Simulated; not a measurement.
**Si$_{4}$C: geometry relaxation (part 1 of 3)**

System: Si$_{4}$C (slab, 5 atoms in the cell).
Method: DFT PBE, scalar-relativistic, plane waves, PAW, PAW set soft_1, spin-polarised.

The structure derives from an entry of the Crystallography Open Database. The input holds or restrains some coordinates. Forces given for the steps count only the free coordinates.

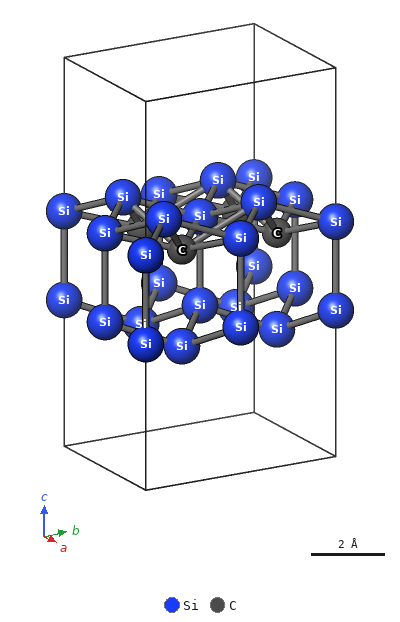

*The structure as given in the input (ball-and-stick view of the 2 × 2 repeat of the cell, with the vacuum cut short, seen slightly off an axis). An atom can appear more than once, as a periodic image.*

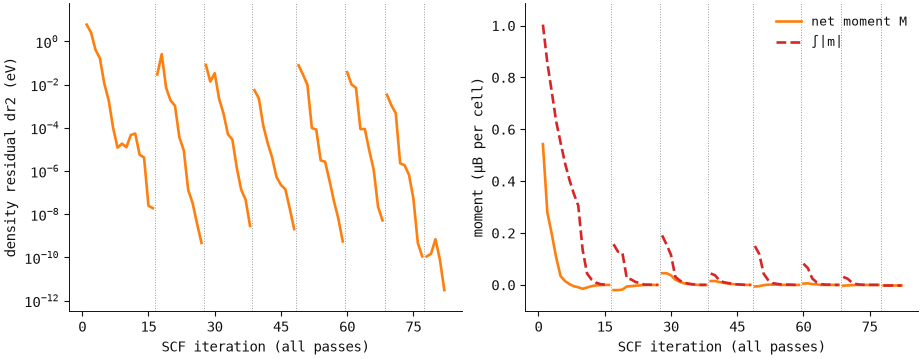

*Convergence of the self-consistent field: density residual dr2 and magnetic moment against the SCF iteration. The dotted lines part the SCF passes of the relaxation: geometry steps, rejected trials and re-solves on a re-selected basis.*

The 8 passes take 5 to 16 iterations each, 82 in all. The net moment goes from 0.5 to 0.0 μB per cell, and ∫|m| falls to zero.

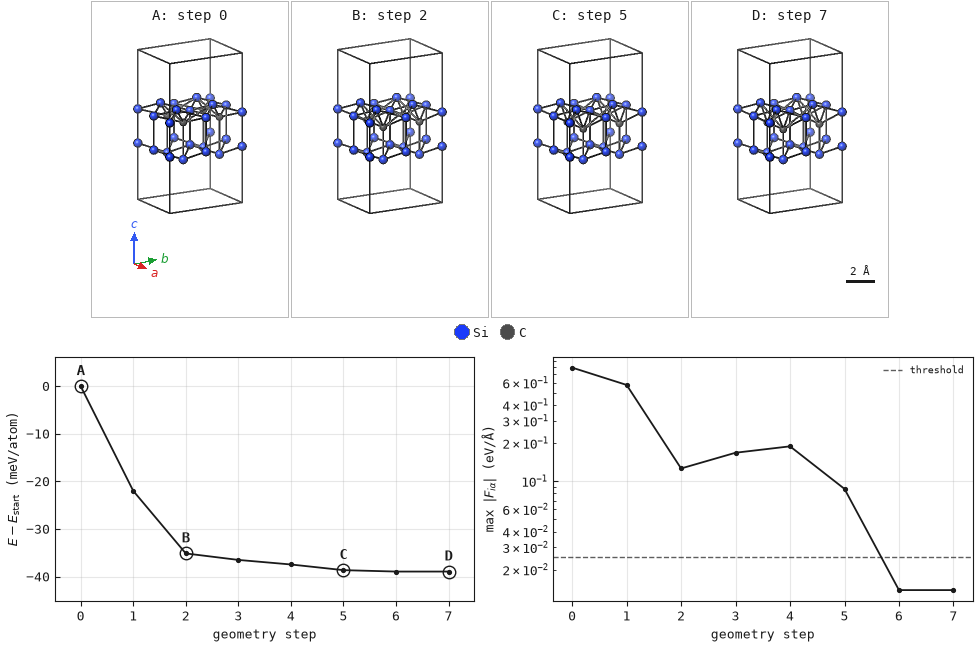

*Frames of the restrained relaxation (ball-and-stick view of the 2 × 2 repeat of the cell, with the vacuum cut short, seen slightly off an axis) above the curves, on which the letters mark them (the first geometry is step 0 here and step 1 in the log).*

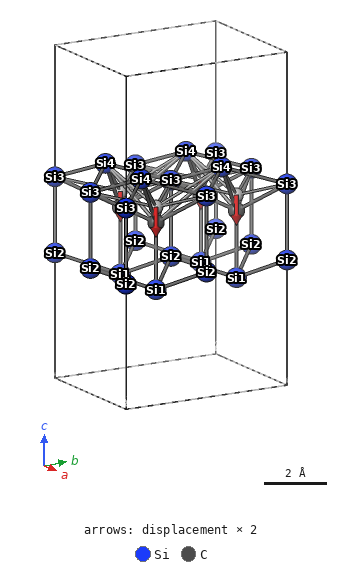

*Start (faint) and end (solid) with the displacements as red arrows, magnified 2 times (ball-and-stick view of the 2 × 2 repeat of the cell, with the vacuum cut short, seen slightly off an axis).*

The atom that moves furthest is C5 (0.51 Å). Si stays in place. The cell doesn't change. Distances before and after: Si1–C5 2.717 → 2.203 Å, Si4–C5 2.545 → 2.827 Å, Si3–C5 2.304 → 2.482 Å. Among the angles that change: C5–Si4–C5 98.9° → 86.3°, Si3–Si4–C5 135.1° → 125.9°. After 7 geometry steps the energy has fallen by 38.9 meV per atom. Largest force component: 0.79 eV/Å at the start, 0.014 eV/Å at the end. (Atoms are counted from 1 in the order of the input.)

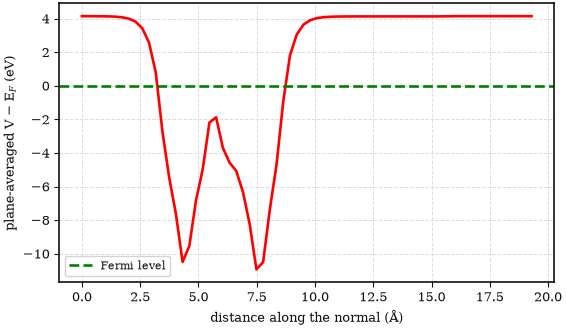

*Plane average of the electrostatic potential energy of an electron across the cell, from the Fermi level.*

The vacuum level lies 4.13 eV above the Fermi level.

The input and output of the run follow.

**Input**
```yaml
crystal:
  lattice:
    - [3.8675355701, 0.0, 0.0]
    - [-1.9337677851, 3.3493840538, 0.0]
    - [0.0, 0.0, 19.437296709]
  atoms:
    - { symbol: Si, position: [0.3333333333, 0.6666666667, 0.2057899336] }
    - { symbol: Si, position: [0.0, 0.0, 0.2464055298] }
    - { symbol: Si, position: [0.0, 0.0, 0.3748662321] }
    - { symbol: Si, position: [0.6666666667, 0.3333333333, 0.4083539408] }
    - { symbol: C, position: [1.3333333333, 0.6666666667, 0.3455779054], spin: 2.0 }
basis:
  ecutwfc: 420
kpoints:
  mp_grid: { grid: [9, 9, 1] }
hamiltonian:
  xc: pbe
  pseudopotentials: { kind: paw, paw: { folder: soft_1 } }
scf:
  occupations: { method: gaussian, width: 0.05 }
output:
  forces: true
  eigenvalues: true
  populations: true
magnetization:
  spin_polarized: true
relax:
  adjacent_minimum: "off"
  f_tol: 0.025
  max_steps: 16
  constraints: [{ sites: [0, 1, 2, 3] }, { sites: [4], fix: xy }]
efield:
  axis: 3
  dipole_correction: true
  ramp_width: 0.04
```

Launched with:
```bash
dft run input.yaml --threads 1 --pin off --max-ram 3072MiB --backend cpu --events-out ev --progress --plain --runs-dir out
```

**The program's output**
```
Engine: dft, x86_64-unknown-linux-gnu
Pseudopotentials: kind: paw
Pseudopotential: Si, paw, valence charge 4, recommended cutoff 420 eV (normal), [file]
Pseudopotential: C, paw, valence charge 4, recommended cutoff 420 eV (normal), [file]
Functional definition: PBE
  parameter kappa = 0.804
  parameter beta = 0.06672455060314922
  exchange = pbe_x(kappa = kappa, mu = beta*pi^2/3)
  correlation = pbe_c(beta = beta)
Crystal: 5 atoms, lattice volume = 251.788 Å³
Basis set: ecut = 420 eV, 4949 PW (Γ), exchange–correlation on 54×54×270 points (8 copies of the dense FFT grid, shifted against one another)
Bands: 16, of which v1, the nominal top of the filled ones, is band 10 counted from 1 (9 counted from 0)
Symmetry: 6 space group operations
k-points: 12 of 81 (time reversal used)
Non-local potential: Si, projectors of the file, l = 0: 2, l = 1: 2, l = 2: 1
Non-local potential: C, projectors of the file, l = 0: 2, l = 1: 2, l = 2: 1
PAW form: soft (Blöchl's): semilocal exchange-correlation on the pseudo side does not see the compensation charge
PAW one-centre angular grid: Si, 110 points (default); XC on 64 Gauss nodes
PAW one-centre angular grid: C, 110 points (default); XC on 64 Gauss nodes
Initial density: superposition of atomic densities (neutral atoms: chi_scale 0, normalization atom)
Starting moments: Σ|m| = 2 μB on 1 of 5 sites
Initial wavefunctions: pseudopotential atomic-orbital guess
Functional: x = pbe(κ = 0.804, μ = 0.2195149727645171), c = pbe(β = 0.06672455060314922)
SCF iter   1: F=—  HF=-2788.122115 eV  |F-HF|=—  |Δ(HF+E_count)|=         —  Δρ=2.46e-2 (↑1.32e-2 ↓2.46e-2)  dr2=6.01e0  dr2_m=4.11e-1  M=0.543 μB ∫|m|=1.004 μB  β_m=0.30  ethr=3.10e-3  p=0.000 e·Å  D=3.04e-8 V/Å  ΔV_dip=-0.00 eV  dr2_dipole=2.68e-1  V_vac-E_F(+/−)=6.57/6.57 eV  ⟨swp⟩=10.6  Hψ=3309  notcnv=0
efield: sawtooth ramp at fractional position 0.7871 (placed from the atoms, in the widest stretch of the axis that holds none; the zero of the levels goes with the place), width 0.0400; the density the first Hamiltonian is built on has a dipole p = 0.000 e·Å; the dipole correction subtracts the counter field D = 3.04e-8 V/Å, which shifts the + side's vacuum level by -0.00 eV against the − side's; the planar-averaged density in the ramp window peaks in size at 6.4e-8 e/Å³
preconditioner: auto → LDOS  [metal: Δε(μ)=0.037 eV  Ē_g=8.125 eV  σ=0.050 eV  W_gap=0.39  n_scr=10 (ndim 8)  ℏωp=10.5 eV  f_vac=0.560  D(μ)=3.15/eV (n_scr^D=8)]
spin=Collinear: LDOS preconditioning applied to the charge; magnetization (m = ρ↑ − ρ↓) channel mixes plain (no charge-response kernel on spin).
SCF iter   2: F=—  HF=-2787.905935 eV  |F-HF|=—  |Δ(HF+E_count)|=   2.16e-1  Δρ=1.90e-2 (↑9.33e-3 ↓1.90e-2)  dr2=2.56e0  dr2_m=2.94e-1  M=0.280 μB ∫|m|=0.857 μB  β_m=0.30  ethr=3.10e-3  p=-0.047 e·Å  D=-3.37e-2 V/Å  ΔV_dip=0.65 eV  dr2_dipole=2.41e-2  V_vac-E_F(+/−)=6.16/5.51 eV  ⟨swp⟩=2.3  Hψ=732  notcnv=0  defer=30  κ⁻¹=1.0e0(r=1)
SCF iter   3: F=—  HF=-2787.757958 eV  |F-HF|=—  |Δ(HF+E_count)|=   1.48e-1  Δρ=1.18e-2 (↑7.45e-3 ↓1.18e-2)  dr2=4.12e-1  dr2_m=1.91e-1  M=0.197 μB ∫|m|=0.746 μB  β_m=0.30  ethr=3.10e-3  p=-0.085 e·Å  D=-6.14e-2 V/Å  ΔV_dip=1.19 eV  dr2_dipole=6.99e-2  V_vac-E_F(+/−)=5.31/4.12 eV  ⟨swp⟩=3.1  Hψ=644  notcnv=0  defer=30  κ⁻¹=7.7e-3(r=2)
SCF iter   4: F=—  HF=-2787.825779 eV  |F-HF|=—  |Δ(HF+E_count)|=   6.78e-2  Δρ=8.63e-3 (↑7.11e-3 ↓8.63e-3)  dr2=1.64e-1  dr2_m=1.37e-1  M=0.106 μB ∫|m|=0.631 μB  β_m=0.30  ethr=2.06e-3  p=-0.010 e·Å  D=-7.16e-3 V/Å  ΔV_dip=0.14 eV  dr2_dipole=5.14e-2  V_vac-E_F(+/−)=4.57/4.43 eV  ⟨swp⟩=2.7  Hψ=721  notcnv=0  defer=31  κ⁻¹=1.3e-3(r=3)
SCF iter   5: F=—  HF=-2787.876398 eV  |F-HF|=—  |Δ(HF+E_count)|=   5.06e-2  Δρ=6.72e-3 (↑6.26e-3 ↓6.72e-3)  dr2=1.10e-2  dr2_m=9.56e-2  M=0.034 μB ∫|m|=0.549 μB  β_m=0.30  ethr=8.18e-4  p=-0.034 e·Å  D=-2.45e-2 V/Å  ΔV_dip=0.48 eV  dr2_dipole=1.84e-3  V_vac-E_F(+/−)=4.58/4.10 eV  ⟨swp⟩=2.0  Hψ=518  notcnv=0  defer=31  κ⁻¹=4.7e-4(r=4)
SCF iter   6: F=—  HF=-2787.922213 eV  |F-HF|=—  |Δ(HF+E_count)|=   4.58e-2  Δρ=5.29e-3 (↑5.25e-3 ↓5.29e-3)  dr2=1.85e-3  dr2_m=6.38e-2  M=0.015 μB ∫|m|=0.470 μB  β_m=0.30  ethr=5.51e-5  p=-0.041 e·Å  D=-2.91e-2 V/Å  ΔV_dip=0.57 eV  dr2_dipole=5.76e-4  V_vac-E_F(+/−)=4.60/4.04 eV  ⟨swp⟩=2.2  Hψ=736  notcnv=0  defer=31  κ⁻¹=1.8e-4(r=5)
SCF iter   7: F=—  HF=-2787.951614 eV  |F-HF|=—  |Δ(HF+E_count)|=   2.94e-2  Δρ=4.32e-3 (↑4.32e-3 ↓4.26e-3)  dr2=9.70e-5  dr2_m=4.25e-2  M=0.003 μB ∫|m|=0.406 μB  β_m=0.30  ethr=9.23e-6  p=-0.037 e·Å  D=-2.66e-2 V/Å  ΔV_dip=0.52 eV  dr2_dipole=1.09e-5  V_vac-E_F(+/−)=4.57/4.06 eV  ⟨swp⟩=2.0  Hψ=598  notcnv=0  defer=31  κ⁻¹=1.1e-5(r=6)
SCF iter   8: F=—  HF=-2787.970797 eV  |F-HF|=—  |Δ(HF+E_count)|=   1.92e-2  Δρ=3.50e-3 (↑3.50e-3 ↓3.49e-3)  dr2=1.20e-5  dr2_m=2.82e-2  M=-0.005 μB ∫|m|=0.352 μB  β_m=0.30  ethr=7.81e-8  p=-0.037 e·Å  D=-2.62e-2 V/Å  ΔV_dip=0.51 eV  dr2_dipole=1.40e-7  V_vac-E_F(+/−)=4.57/4.06 eV  ⟨swp⟩=18.4  Hψ=3307  notcnv=0
Mixer restart at iter 8: flushing history
spin-set hold released at iteration 8 (site moments contracting): the magnetisation degrees of freedom join the quasi-Newton model from the next iteration; the mixer history was flushed
SCF iter   9: F=—  HF=-2787.983442 eV  |F-HF|=—  |Δ(HF+E_count)|=   1.26e-2  Δρ=2.87e-3 (↑2.86e-3 ↓2.87e-3)  dr2=1.85e-5  dr2_m=1.89e-2  M=-0.009 μB ∫|m|=0.306 μB  β_m=0.48  ethr=6.00e-8  p=-0.036 e·Å  D=-2.62e-2 V/Å  ΔV_dip=0.51 eV  dr2_dipole=2.59e-6  V_vac-E_F(+/−)=4.57/4.06 eV  ⟨swp⟩=12.8  Hψ=2761  notcnv=0
density mixer auto → msr1: a metal under ldos (density of states about μ 0.77 of a free-electron gas's, 10 screened modes)
SCF iter  10: F=—  HF=-2788.008077 eV  |F-HF|=—  |Δ(HF+E_count)|=   2.46e-2  Δρ=8.67e-4 (↑8.67e-4 ↓8.40e-4)  dr2=1.26e-5  dr2_m=1.68e-3  M=-0.015 μB ∫|m|=0.135 μB  β_m=0.82  ethr=6.00e-8  p=-0.037 e·Å  D=-2.66e-2 V/Å  ΔV_dip=0.52 eV  dr2_dipole=1.16e-6  V_vac-E_F(+/−)=4.57/4.05 eV  ⟨swp⟩=9.9  Hψ=3218  notcnv=0
SCF iter  11: F=—  HF=-2788.011415 eV  |F-HF|=—  |Δ(HF+E_count)|=   3.34e-3  Δρ=1.92e-4 (↑1.57e-4 ↓1.92e-4)  dr2=4.63e-5  dr2_m=6.92e-5  M=-0.010 μB ∫|m|=0.044 μB  β_m=0.91  ethr=6.00e-8  p=-0.037 e·Å  D=-2.64e-2 V/Å  ΔV_dip=0.51 eV  dr2_dipole=5.05e-6  V_vac-E_F(+/−)=4.57/4.05 eV  ⟨swp⟩=13.1  Hψ=3061  notcnv=0
SCF iter  12: F=—  HF=-2788.011727 eV  |F-HF|=—  |Δ(HF+E_count)|=   3.12e-4  Δρ=1.02e-4 (↑1.02e-4 ↓7.00e-5)  dr2=5.41e-5  dr2_m=1.53e-5  M=-0.005 μB ∫|m|=0.021 μB  β_m=0.95  ethr=6.00e-8  p=-0.037 e·Å  D=-2.67e-2 V/Å  ΔV_dip=0.52 eV  dr2_dipole=2.34e-6  V_vac-E_F(+/−)=4.57/4.05 eV  ⟨swp⟩=3.0  Hψ=915  notcnv=0
SCF iter  13: F=—  HF=-2788.011802 eV  |F-HF|=—  |Δ(HF+E_count)|=   7.56e-5  Δρ=3.87e-5 (↑3.43e-5 ↓3.87e-5)  dr2=5.67e-6  dr2_m=2.89e-6  M=-0.002 μB ∫|m|=0.009 μB  β_m=0.97  ethr=6.00e-8  p=-0.037 e·Å  D=-2.66e-2 V/Å  ΔV_dip=0.52 eV  dr2_dipole=1.86e-7  V_vac-E_F(+/−)=4.57/4.05 eV  ⟨swp⟩=8.2  Hψ=2408  notcnv=0
SCF iter  14: F=—  HF=-2788.011818 eV  |F-HF|=—  |Δ(HF+E_count)|=   1.58e-5  Δρ=1.64e-5 (↑1.40e-5 ↓1.64e-5)  dr2=4.19e-6  dr2_m=4.18e-7  M=-0.001 μB ∫|m|=0.003 μB  β_m=0.90  ethr=2.83e-8  p=-0.037 e·Å  D=-2.65e-2 V/Å  ΔV_dip=0.51 eV  dr2_dipole=1.27e-6  V_vac-E_F(+/−)=4.57/4.05 eV  ⟨swp⟩=8.0  Hψ=2049  notcnv=0
SCF iter  15: F=—  HF=-2788.011820 eV  |F-HF|=—  |Δ(HF+E_count)|=   1.94e-6  Δρ=5.19e-6 (↑5.19e-6 ↓4.35e-6)  dr2=2.45e-8  dr2_m=5.09e-8  M=-0.000 μB ∫|m|=0.001 μB  β_m=0.95  ethr=2.09e-8  p=-0.037 e·Å  D=-2.66e-2 V/Å  ΔV_dip=0.52 eV  dr2_dipole=5.85e-9  V_vac-E_F(+/−)=4.57/4.05 eV  ⟨swp⟩=6.5  Hψ=1811  notcnv=0
SCF iter  16: F=-2788.011820 eV  HF=-2788.011820 eV  |F-HF|=1.97e-9  |Δ(HF+E_count)|=   2.46e-7  Δρ=1.73e-6 (↑1.23e-6 ↓1.73e-6)  dr2=1.89e-8  dr2_m=3.08e-9  M=-0.000 μB ∫|m|=0.000 μB  ethr=1.22e-10  p=-0.037 e·Å  D=-2.66e-2 V/Å  ΔV_dip=0.52 eV  dr2_dipole=4.62e-10  V_vac-E_F(+/−)=4.57/4.05 eV  ⟨swp⟩=3.8  Hψ=1190  notcnv=0
WARN: the starting moments were not kept: the SCF closed with an absolute magnetisation of 1.6e-4 μB, where they sum to 2 μB in size (1 site). That is at most 0.1 of that sum. Measured as dr2_m measures the in/out step, that magnetisation stands 1.9e-9 eV from none, at or under the dr2_threshold of 1.6e-5 eV: it is no larger than a step whose dr2_m would equal this threshold. The system may hold no moment; this SCF shows only that its start led to no more than that. To try another start: raise the starting moments (crystal.atoms[].spin, magnetization.per_species, magnetization.initial_magnetization, or on a non-collinear deck that types none of these the spinor_matrix: blocks that start its atoms; where the total moment is fixed, keep their sum and leave initial_magnetization as it is; typed ones take the place of any that the run laid by itself, positive ones on a crystal's lanthanoids without a Hubbard term where scf.initial_density.shell_occupations: [] is typed) or, if the notice of its spin-set hold's release reads "site moments contracting" or "site moments show no strong build", lengthen the hold (scf.mixing.spin_hold: { on: { confirm: 4 } }). Each may lead to a state that holds a moment. A second SCF, from the converged charge density, with the starting moments and any scf.initial_density.shell_occupations laid on it anew, would have followed, and was not run: the deck does not ask for one (magnetization.retry_lost_moments is false, the default). To let it run, set magnetization.retry_lost_moments: true and run the deck again, where that key's refused combinations let it; where memory then withholds it, that run's warning says so.
SCF 1 converged in 16 iterations: F = -2788.011820 eV  dr2 = 1.89e-8
  greatest PAW one-centre occupation: 0.728 electrons in one spin orbital (limit 2), on the C atom at site 4 (counted from 0), in its partial waves of l = 0
relax step   1: F+E_penalty+E_count = -2788.01182042 eV  Δ(F+E_penalty+E_count) = +0.000e0 eV  max|allowed force component| = 7.906e-1 eV/Å  Δτ_max = 0.0000 Å  (16 SCF iters, dr2 threshold 1.56e-5 eV, accepted)
Initial density: handed on by an earlier stage of this run
Starting moments: Σ|m| = 2 μB on 1 of 5 sites; this step starts from the density that it was given
Initial wavefunctions: those handed on with the density
iter 1 solved again at ethr=2.12e-4 eV; its pass at ethr=3.10e-3 eV (dr2=4.25e-2 eV) is discarded
```

Time and hardware: the PBE relaxation behind this (5 atoms in its input) took 2.2 min (wall time) on one thread of Intel Xeon Platinum 8259CL (Skylake/Cascade Lake), with a peak memory of 0.5 GiB. The host was shared, so the time is rough. The program was a development build.
